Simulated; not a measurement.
# Ba: crystal structure

Ba, cubic, space group Im3̄m (No. 229), with a = 4.749 Å. Cell and atoms were relaxed with LDA.

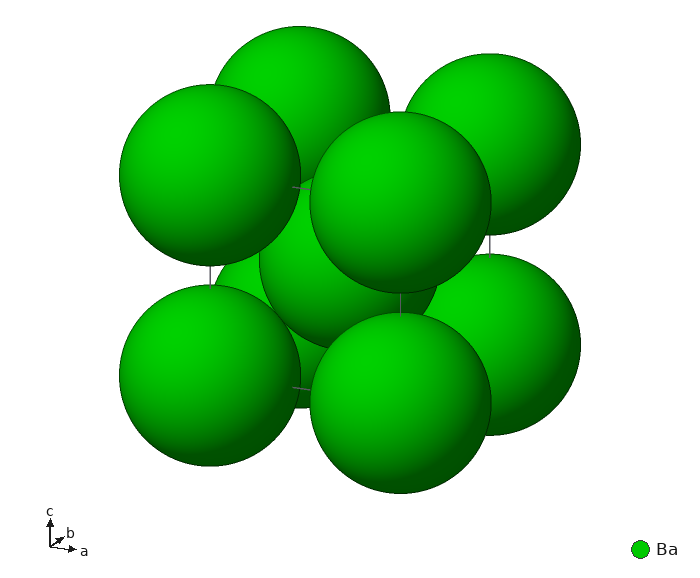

Balls are drawn so that nearest neighbours touch.

Each Ba has eight Ba neighbours, 4.11 Å away, at the corners of a regular cube. Six more follow at 4.75 Å.

The conventional cell holds 2 formula units in 107.1 Å³, which makes a density of 4.26 g/cm³.

Run time: 17 s on 4 threads of Arm Neoverse V2, shared host (cell relaxation, LDA, Ba, 1 atom, k-mesh 12×12×12, cutoff 770 eV).
